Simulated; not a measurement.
# V_O in Ga2O3 (R-3c): charge-transition levels and formation energies

Charge states of V_O in Ga2O3 (R-3c), set against the band edges. Model: a cell of 80 host atoms with 1 O taken out.

Calculated with an electronic-structure code; place-levels on PBEsol runs: charge-transition levels and formation energies with image-charge correction and potential alignment at the atomic sites; PAW set soft_1.

## Step 1: The starting structure

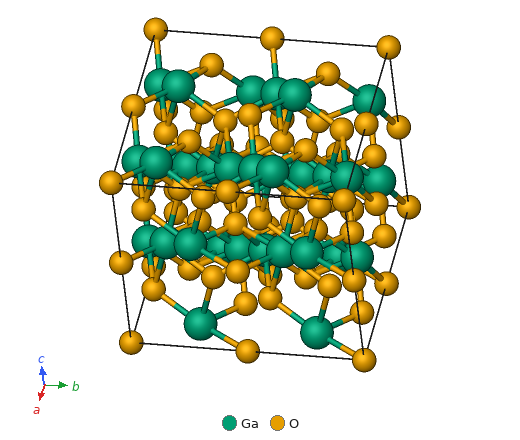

The starting structure, seen slightly off an axis (gallium teal, oxygen orange). Bonds to atoms that aren't drawn are left out. Some periodic images of atoms are drawn too.

The cell holds 79 atoms: 32 Ga and 47 O. Cell: a = 10.665 Å, b = 10.665 Å, c = 10.665 Å, α = 55.9°, β = 55.9°, γ = 55.9°. It derives from Ga2O3 (space group R-3c). Nearest the centre at fractional (0.625, 0.276, 0.474): Ga1 at 1.93 Å, Ga42 at 1.93 Å, Ga52 at 2.08 Å, Ga53 at 2.08 Å, O79 at 2.62 Å, O19 at 2.62 Å, O15 at 2.72 Å, O54 at 2.72 Å.

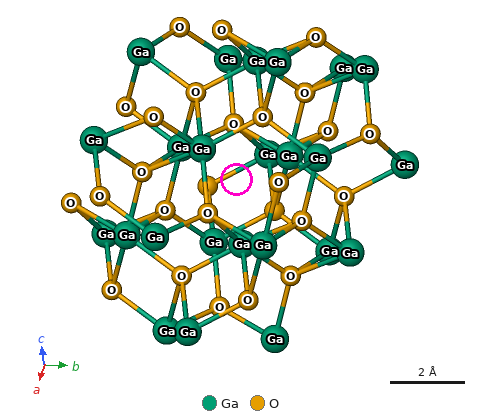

The atoms within 5 Å of the centre. A ring marks the centre wherever it is empty.

Structure file:

```xyz
79
Lattice="5.0010 2.8873 8.9658 -5.0010 2.8873 8.9658 0.0000 -5.7747 8.9658" Properties=species:S:1:pos:R:3 pbc="T T T"
Ga    0.0000    0.0000   11.5084
Ga    0.0000    0.0000    8.6647
Ga    0.0000    0.0000    1.9403
Ga    0.0000    0.0000    4.7840
O     0.7571    1.5760    5.6036
O     0.9863   -1.4437    5.6036
O    -1.7434   -0.1323    5.6036
O    -0.7571   -1.5760    7.8451
O     1.7434    0.1323    7.8451
O    -0.9863    1.4437    7.8451
Ga    0.0000   -2.8873   15.9913
Ga    0.0000   -2.8873   13.1476
Ga    0.0000   -2.8873    6.4232
Ga    0.0000   -2.8873    9.2670
O     0.7571   -1.3114   10.0866
O     0.9863   -4.3310   10.0866
O    -1.7434   -3.0197   10.0866
O    -0.7571   -4.4633   12.3280
O     1.7434   -2.7550   12.3280
O    -0.9863   -1.4437   12.3280
Ga   -2.5005    1.4437   15.9913
Ga   -2.5005    1.4437   13.1476
Ga   -2.5005    1.4437    6.4232
Ga   -2.5005    1.4437    9.2670
O    -1.7434    3.0197   10.0866
O    -1.5142    0.0000   10.0866
O    -4.2439    1.3114   10.0866
O    -3.2576   -0.1323   12.3280
O    -0.7571    1.5760   12.3280
O    -3.4868    2.8873   12.3280
Ga   -2.5005   -1.4437   20.4742
Ga   -2.5005   -1.4437   17.6305
Ga   -2.5005   -1.4437   10.9061
Ga   -2.5005   -1.4437   13.7499
O    -1.7434    0.1323   14.5695
O    -1.5142   -2.8873   14.5695
O    -4.2439   -1.5760   14.5695
O    -3.2576   -3.0197   16.8109
O    -0.7571   -1.3114   16.8109
O    -3.4868    0.0000   16.8109
Ga    2.5005    1.4437   15.9913
Ga    2.5005    1.4437   13.1476
Ga    2.5005    1.4437    6.4232
Ga    2.5005    1.4437    9.2670
O     3.2576    3.0197   10.0866
O     3.4868    0.0000   10.0866
O     0.7571    1.3114   10.0866
O     4.2439    1.5760   12.3280
O     1.5142    2.8873   12.3280
Ga    2.5005   -1.4437   20.4742
Ga    2.5005   -1.4437   17.6305
Ga    2.5005   -1.4437   10.9061
Ga    2.5005   -1.4437   13.7499
O     3.2576    0.1323   14.5695
O     3.4868   -2.8873   14.5695
O     0.7571   -1.5760   14.5695
O     1.7434   -3.0197   16.8109
O     4.2439   -1.3114   16.8109
O     1.5142    0.0000   16.8109
Ga    0.0000    2.8873   20.4742
Ga    0.0000    2.8873   17.6305
Ga    0.0000    2.8873   10.9061
Ga    0.0000    2.8873   13.7499
O     0.7571    4.4633   14.5695
O     0.9863    1.4437   14.5695
O    -1.7434    2.7550   14.5695
O    -0.7571    1.3114   16.8109
O     1.7434    3.0197   16.8109
O    -0.9863    4.3310   16.8109
Ga    0.0000    0.0000   24.9572
Ga    0.0000    0.0000   22.1134
Ga    0.0000    0.0000   15.3891
Ga    0.0000    0.0000   18.2328
O     0.7571    1.5760   19.0524
O     0.9863   -1.4437   19.0524
O    -1.7434   -0.1323   19.0524
O    -0.7571   -1.5760   21.2938
O     1.7434    0.1323   21.2938
O    -0.9863    1.4437   21.2938
```

Known beforehand: the electronic dielectric constant, (4.48, 4.48, 4.34), and the static one, (13.08, 13.08, 18.82), from a response run on this crystal (DFPT, PBEsol) at that run's own cell.

The cell's shortest repeat is 10.0 Å.

## Step 2: Charge states

A transition level is the Fermi level at which two charge states cost the same, so each charge needs its own total energy, at its own relaxed structure.

Random displacements of about 0.05 Å break the site symmetry at the start, so that the relaxation can reach a distorted minimum if there is one. Forces are taken at one point at (¼, ¼, ¼). The cell holds 1 electron more than the neutral one, with a uniform background that keeps it neutral on the whole. The electron count is odd, so at least one spin is unpaired; this run locks the moment at 1 μB.

The sampling was tested on the host first: at the k-points planned (1x1x1 shifted 0.25 0.25 0.25) its energy lies 0.008 eV an atom from the dense-mesh value, under the bound of 0.02 eV set for this test; that bounds the host's error, not the defect's.

One of the inputs; charge, spin and start change from state to state.

File qm1_M1.relax/input.yaml:

```yaml
crystal:
  lattice:
    - [2.50051634, 1.4436738, 4.48291352]
    - [-2.50051634, 1.4436738, 4.48291352]
    - [0.0, -2.88734754, 4.48291354]
  atoms:
    - { symbol: Ga, position: [0.85572467, 0.85572467, 0.85572467] }
    - { symbol: Ga, position: [0.64427533, 0.64427533, 0.64427533] }
    - { symbol: Ga, position: [0.14427533, 0.14427533, 0.14427533] }
    - { symbol: Ga, position: [0.35572467, 0.35572467, 0.35572467] }
    - { symbol: O, position: [0.75, 0.4472156, 0.0527844] }
    - { symbol: O, position: [0.4472156, 0.0527844, 0.75] }
    - { symbol: O, position: [0.0527844, 0.75, 0.4472156] }
    - { symbol: O, position: [0.25, 0.5527844, 0.9472156] }
    - { symbol: O, position: [0.9472156, 0.25, 0.5527844] }
    - { symbol: O, position: [0.5527844, 0.9472156, 0.25] }
  supercell: [2, 2, 2]
  defects: [{ vacancy: 47 }]
total_charge: -1
basis:
  ecutwfc: 420
  xc_grid: 2
hamiltonian:
  xc: pbesol
  pseudopotentials: { kind: paw, paw: { folder: soft_1 }, xc_functional: pbe }
kpoints:
  mp_grid: { grid: [1, 1, 1], shift: [0.25, 0.25, 0.25] }
magnetization:
  spin_polarized: true
  initial_magnetization: 1
  spin_locking: { lock_magnetization: hard }
scf:
  occupations: { method: fixed }
  max_iter: 80
output:
  forces: true
  charged_corrections:
    epsilon: [4.48, 4.48, 4.34]
    static_epsilon: [13.08, 13.08, 18.82]
relax:
  f_tol: 0.02
  max_steps: 80
  random_displacement: { amplitude: 0.05, seed: 6901 }
checkpoint:
  write: "../qm1_M1.relax.run"
  compress: false
  write_wavefunctions: true
  write_every: 100000
```

Launch:

```sh
$ dft run input.yaml --threads 4 --pin off --max-ram 15073MiB --backend cpu --events-out ev --progress --plain --runs-dir out
```

Defect states can disperse in a cell of this size, so the energy is taken again at a 2×2×2 shifted mesh, on the relaxed structure.

The run of this state that the levels use, under PBEsol:

File qm1_M1.point/input.yaml:

```yaml
crystal:
  checkpoint: "../qm1_M1.relax.run"
  host: checkpoint
total_charge: -1
basis:
  ecutwfc: 420
  xc_grid: 2
hamiltonian:
  xc: pbesol
  pseudopotentials: { kind: paw, paw: { folder: soft_1 }, xc_functional: pbe }
kpoints:
  mp_grid: { grid: [2, 2, 2], shift: [0.5, 0.5, 0.5] }
magnetization:
  spin_polarized: true
  initial_magnetization: 1
  spin_locking: { lock_magnetization: hard }
scf:
  occupations: { method: fermi_dirac, width: 0.01 }
  max_iter: 80
output:
  forces: true
  eigenvalues: true
  charged_corrections:
    epsilon: [4.48, 4.48, 4.34]
    static_epsilon: [13.08, 13.08, 18.82]
    defect_position: [0.625, 0.276392, 0.473608]
  eigenstates: { localisation: true }
  populations: true
  efg: {}
  band_densities: [{ bands: [v1, v1] }, { bands: [c1, c1] }]
  write_density: true
  write_potential: true
  volumetric_format: npy
  elf: true
checkpoint:
  read: "../qm1_M1.relax.run"
  write: "../qm1_M1.point.run"
  compress: false
  write_wavefunctions: false
  write_every: 100000
```

Relaxations under PBEsol at one point at (¼, ¼, ¼); times on 4 threads of Arm Neoverse V1, shared host:

```tsv
charge	moment (μB)	occupations	outcome	steps	largest displacement against the far atoms (Å)	time
−1	1	fixed	converged	8	0.30	5.4 min
0	0	fixed	converged	7	0.23	2.6 min
+1	1	fixed	converged	5	0.14	3.4 min
+2	0	fixed	converged	5	0.30	1.8 min
```

Single points under PBEsol at a 2×2×2 shifted mesh; times on 4 threads of Arm Neoverse V1, shared host:

```tsv
charge	moment (μB)	occupations	outcome	time
−1	1	fermi-dirac	converged	5.5 min
0	0	fermi-dirac	converged	2.9 min
+1	1	fermi-dirac	converged	5.4 min
+2	0	fermi-dirac	converged	2.6 min
```

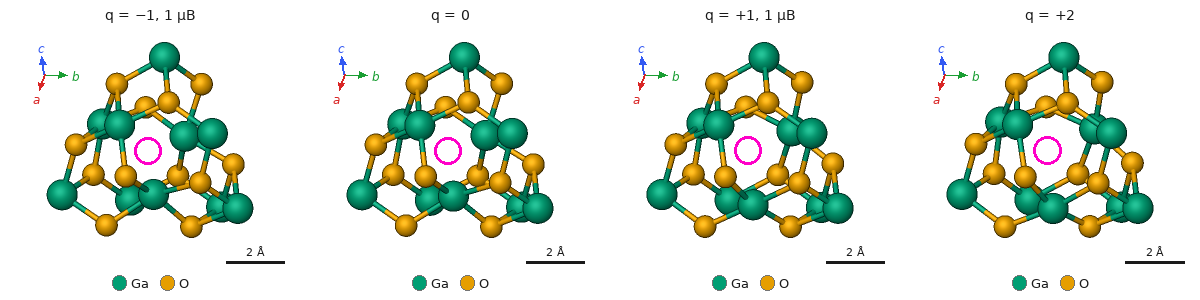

The structures near the centre after relaxation with PBEsol, by charge. A ring marks the centre wherever it is empty.

Distances (Å) from the ideal centre to the nearest atoms after relaxation with PBEsol:

```tsv
charge	moment (μB)	1.	2.	3.	4.	5.	6.
−1	1	Ga 1.64	Ga 1.64	Ga 2.19	Ga 2.19	O 2.56	O 2.57
0	0	Ga 1.71	Ga 1.72	Ga 2.17	Ga 2.17	O 2.56	O 2.57
+1	1	Ga 2.06	Ga 2.07	Ga 2.20	Ga 2.20	O 2.55	O 2.55
+2	0	Ga 2.22	Ga 2.23	Ga 2.24	Ga 2.25	O 2.53	O 2.53
```

## Step 3: place-levels, PBEsol

A charged cell interacts with its images and the background, and its potential has another zero than the host's. place-levels removes the first by a point-charge model, screened by the static dielectric constant since the ions have relaxed around the charge, and the second by comparing potentials at atoms far from the defect.

The host is a run of the defect-free crystal in the same cutoffs, grids and k-points, so that basis and sampling errors cancel in part in the differences. The host is run in a cell of 10 atoms on a matching mesh. Its band edges are searched through the zone by a band path, so the gap is smaller than, or equal to, that on the mesh. Chemical potentials are energies per atom of O (O2 molecule), run with the same functional and cutoff.

File levels.point.yaml:

```yaml
host:
  run: host.point.run
states: [qm1_M1.point.run, q0.point.run, qp1_M1.point.run, qp2.point.run]
geometry_from:
  qm1_M1.point.run: qm1_M1.relax.run
  q0.point.run: q0.relax.run
  qp1_M1.point.run: qp1_M1.relax.run
  qp2.point.run: qp2.relax.run
  host.point.run: host.relax.run
chemical_potentials:
  O:
    energy: -558.291301
    dataset: <sha256 of the dataset>
epsilon: [4.48, 4.48, 4.34]
static_epsilon: [13.08, 13.08, 18.82]
vertical:
  - { from: qm1_M1.point.run, to: qm1_M1.point_neutral.run }
  - { from: qp1_M1.point.run, to: qp1_M1.point_neutral.run }
  - { from: qp2.point.run, to: qp2.point_neutral.run }
```

Launch:

```sh
$ dft place-levels levels.point.yaml -- --threads 4 --pin off --max-ram 15073MiB
```

Numbers of over 12 decimals in the logs are rounded to 6 here.

The program printed:

```text
[... repeated set-up lines and file paths are left out, and long positions are rounded to six places ...]
(+2/+1) 2.295 eV above the valence edge, 0.404 eV under the conduction edge; not on the lower envelope
(+1/0) 2.030 eV above the valence edge, 0.669 eV under the conduction edge; not on the lower envelope
(0/-1) 2.698 eV above the valence edge (+3.960 eV without the band-filling correction), 0.000 eV under the conduction edge
(+2/0) 2.162 eV above the valence edge, 0.536 eV under the conduction edge: charges between them are lowest nowhere
formation energy of charge +2: +0.518 eV with the Fermi level at the valence edge
formation energy of charge +1: +2.813 eV with the Fermi level at the valence edge
formation energy of charge 0: +4.843 eV with the Fermi level at the valence edge
formation energy of charge -1: +7.541 eV with the Fermi level at the valence edge
vertical -1 to 0: no energy, since no alignment is typed
  the change from vertical[0].from (qm1_M1.point.run) to vertical[0].to (qm1_M1.point_neutral.run): by its potential at epsilon [4.48, 4.48, 4.34] it stands at 0.625 0.216 0.534, with an rms radius of about 5.3 Å (3.3 2.9 2.9 Å across the planes of the cell's [...]
vertical +1 to 0: no energy, since no alignment is typed
  the change from vertical[1].from (qp1_M1.point.run) to vertical[1].to (qp1_M1.point_neutral.run): by its potential at epsilon [4.48, 4.48, 4.34] it stands at 0.626 0.287 0.462, with an rms radius of about 3.0 Å (1.8 1.7 1.7 Å across the planes of the cell's [...]
vertical +2 to 0: no energy, since no alignment is typed
  the change from vertical[2].from (qp2.point.run) to vertical[2].to (qp2.point_neutral.run): by its potential at epsilon [4.48, 4.48, 4.34] it stands at 0.624 0.285 0.465, with an rms radius of about 3.2 Å (1.9 1.8 1.8 Å across the planes of the cell's [...]
  edges by pbesol, gap 2.698 eV; the host is sampled to repeats of 20.00 Å
  the defect's cells are sampled to repeats of 20.00 Å, like sampling
  charge +2: -146193.4307 eV with its correction of +0.317 eV, at epsilon [13.08, 13.08, 18.82], aligned at sites: -0.1474 eV, mean over 29 atomic sites at or beyond 5.00 Å from the host's site at [0.6250, 0.2765, 0.4735] by the defect at [0.6250, 0.2764, [...]
  charge +1: -146182.1844 eV with its correction of +0.017 eV, at epsilon [13.08, 13.08, 18.82], aligned at sites: -0.1364 eV, mean over 29 atomic sites at or beyond 5.00 Å from the host's site at [0.6250, 0.2765, 0.4735] by the defect at [0.6250, 0.2764, [...]
  charge 0: +0.023 eV for its dipole among its images, +0.000 omitted
  charge -1: -146158.2923 eV with its correction of +0.201 eV, at epsilon [13.08, 13.08, 18.82], aligned at sites: -0.0481 eV, mean over 29 atomic sites at or beyond 5.00 Å from the host's site at [0.6250, 0.2765, 0.4735] by the defect at [0.6250, 0.2764, [...]
  of states[3] (qp2.point.run): it parts from the run at its places by a charge that spreads by about 1.9 Å along one vector (1.4 Å or more is wide), by its potential at epsilon [4.48, 4.48, 4.34], taken for that of held ions (one typed too small widens it), [...]
  of states[2] (qp1_M1.point.run): it parts from the run at its places by a charge that spreads by about 1.8 Å along one vector (1.4 Å or more is wide), by its potential at epsilon [4.48, 4.48, 4.34], taken for that of held ions (one typed too small widens [...]
  of states[1] (q0.point.run): its displacements don't fall off away from the defect: farther atoms stand 0.011 Å off the host's places. [...]
  of states[0] (qm1_M1.point.run): how wide its charge is, is not read beside other atoms or cores, and a band state would take no correction. [...]
  of vertical[0].from (qm1_M1.point.run): its displacements don't fall off away from the defect: farther atoms stand 0.015 Å off the host's places. [...]
  of vertical[0].to (qm1_M1.point_neutral.run): its displacements don't fall off away from the defect: farther atoms stand 0.015 Å off the host's places. [...]
  of vertical[1].from (qp1_M1.point.run): its displacements don't fall off away from the defect: farther atoms stand 0.01 Å off the host's places. [...]
  of vertical[1].to (qp1_M1.point_neutral.run): its displacements don't fall off away from the defect: farther atoms stand 0.01 Å off the host's places. [...]
  of vertical[2].from (qp2.point.run): its displacements don't fall off away from the defect: farther atoms stand 0.019 Å off the host's places. [...]
  of vertical[2].to (qp2.point_neutral.run): its displacements don't fall off away from the defect: farther atoms stand 0.019 Å off the host's places. [...]
```

The job ended after 0.56 s (4 threads of Arm Neoverse V1, shared host).

Under PBEsol the gap is 2.70 eV, (+2/+1) 2.29, (+1/0) 2.03, (0/−1) 2.70 (with band filling) eV; the steps are inverted, so the lowest state changes at (+2/0) 2.16 eV.

Levels between the charges placed, in eV above the valence top:

```tsv
	gap (eV)	(+2/+1)	(+1/0)	(0/−1)
PBEsol	2.70	2.29	2.03	2.70
```

Corrections by state:

```tsv
charge	moment (μB)	image terms and alignment (eV)	band filling (eV)	ε used	over the lowest of its charge, as the program ranks them, band filling apart (eV)
+2	0.0	0.317	-	principal values (13.08, 13.08, 18.82)	0.000
+1	1.0	0.017	-	principal values (13.08, 13.08, 18.82)	0.000
0	0.0	0.023	-	-	0.000
−1	1.0	0.201	-1.261	principal values (13.08, 13.08, 18.82)	0.000
```

The charged structures listed were also run neutral, and place-levels reads from each pair, by the potential or the spins, how wide the charge is by which they differ; that can be the carrier of either run.

```tsv
charge	rms radius (Å)	spread where it is widest against the cell (Å)	wide from (Å)	reading
+2	3.2	1.93	1.43	wide
+1	3.0	1.78	1.43	wide
−1	5.3	3.31	1.43	wide
```

The neutral runs of these pairs need not share the spin of the lowest neutral state, and very wide values only mean spread over the cell.

From the program's caveats on the states, each cut to its opening words:

- charge +2: it parts from the run at its places by a charge that spreads by about 1.9 Å along one vector (1.4 Å or more is wide), by its potential at epsilon [4.48, 4.48, [...]
- charge +2: its displacements don't fall off away from the defect: farther atoms stand 0.019 Å off the host's places
- charge +1 (1 μB): it parts from the run at its places by a charge that spreads by about 1.8 Å along one vector (1.4 Å or more is wide), by its potential at epsilon [4.48, 4.48, [...]
- charge +1 (1 μB): the host's ions (past the first shell or, of a walk that freed a part, those that it held) aren't shown at rest: they stand up to 0.078 Å off their sites, 0.80 [...]
- charge +1 (1 μB): its displacements don't fall off away from the defect: farther atoms stand 0.01 Å off the host's places
- charge 0: its displacements don't fall off away from the defect: farther atoms stand 0.011 Å off the host's places
- charge −1 (1 μB): how wide its charge is, is not read beside other atoms or cores, and a band state would take no correction
- charge −1 (1 μB): a band-filling correction moves a carrier to the host's band edge, which changes its energy by -1.261 eV
- charge −1 (1 μB): the host's ions (past the first shell or, of a walk that freed a part, those that it held) aren't shown at rest: they stand up to 0.075 Å off their sites, 0.65 [...]
- charge −1 (1 μB): its displacements don't fall off away from the defect: farther atoms stand 0.015 Å off the host's places
- charge −1 (1 μB): its moments are held at its close (magnetization.spin_locking), by a field of 0.312 eV a Bohr magneton, and its energy and levels are of the state that this [...]

The host's formation energy from the elements is -1.922 eV per atom; it sets how far the chemical potentials can move.

Limit set by the element alone; other compounds of these elements are not counted. Chemical potentials from the elements' reference states: Ga 0.00 eV, O -3.20 eV. Formation energy by charge state (Ga-rich; gap 2.70 eV):

```tsv
charge	at valence top (eV)	at conduction bottom (eV)	correction included (eV)
+2	-2.69	2.71	0.32
+1	-0.39	2.31	0.02
0	1.64	1.64	0.02
−1	4.34	1.64	-1.06
```

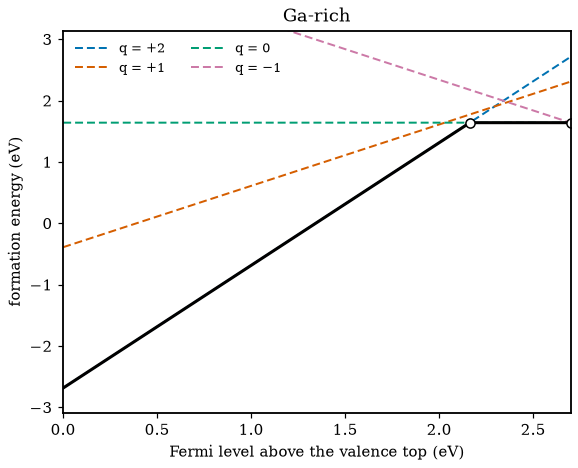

Formation energy against Fermi level; the thick line follows the lowest charge state and circles mark the transition levels.

Limit set by the element alone; other compounds of these elements are not counted. Chemical potentials from the elements' reference states: O 0.00 eV, Ga -4.81 eV. Formation energy by charge state (O-rich; gap 2.70 eV):

```tsv
charge	at valence top (eV)	at conduction bottom (eV)	correction included (eV)
+2	0.52	5.91	0.32
+1	2.81	5.51	0.02
0	4.84	4.84	0.02
−1	7.54	4.84	-1.06
```

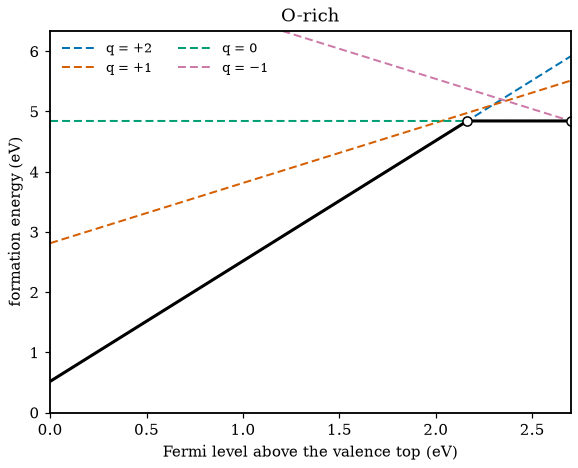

Formation energy against Fermi level; the thick line follows the lowest charge state and circles mark the transition levels.

## Step 4: Effect of the sampling

The relaxations' own energies give the levels at their sampling, for comparison.

File levels.relax_mesh.yaml:

```yaml
host:
  run: host.relax.run
states: [qm1_M1.relax.run, q0.relax.run, qp1_M1.relax.run, qp2.relax.run]
chemical_potentials:
  O:
    energy: -558.291301
    dataset: <sha256 of the dataset>
```

Launch:

```sh
$ dft place-levels levels.relax_mesh.yaml -- --threads 4 --pin off --max-ram 15073MiB
```

The program printed:

```text
[...]
formation energy of charge +2: +0.529 eV with the Fermi level at the valence edge
formation energy of charge +1: +2.570 eV with the Fermi level at the valence edge
formation energy of charge 0: +4.535 eV with the Fermi level at the valence edge
formation energy of charge -1: +7.254 eV with the Fermi level at the valence edge
  edges by pbesol, gap 2.692 eV; the host is sampled to repeats of 10.00 Å
[... the lines on each state left out ...]
```

Run time: 0.16 s. Hardware: 4 threads.

Levels between neighbouring charges, in eV above the valence top:

```tsv
	gap (eV)	(+2/+1)	(+1/0)	(0/−1)
one point at (¼, ¼, ¼)	2.69	2.04	1.97	2.72
a 2×2×2 shifted mesh	2.70	2.29	2.03	2.70
```

Going from one point at (¼, ¼, ¼) to a 2×2×2 shifted mesh moves the levels that carry no band-filling term by up to 0.25 eV and formation energies against the elements by up to 0.31 eV; band-filling terms, which differ between samplings, are in these energies.

(Part 1 of 2 ends here.)

[Logs are printed without paths, hosts, clocks, repeated set-up lines and the standing remarks that a program may print on its own settings, such as how far it seeks lower states.]

[Hosts, paths, dates, database ids (printed as entryN), source tags and the programs' standing remarks are cut or masked in the printed files.]

[Where a table of states has a column of steps, it counts the stored structures, which are thinned; the runs took as many ionic steps or more.]

[A defect's name tells the site on which it was built; relaxed atoms can leave that site.]

[For some hosts the program warned that the k-mesh of the response run may be too coarse for force constants and the static dielectric constant; such warnings are not shown here.]
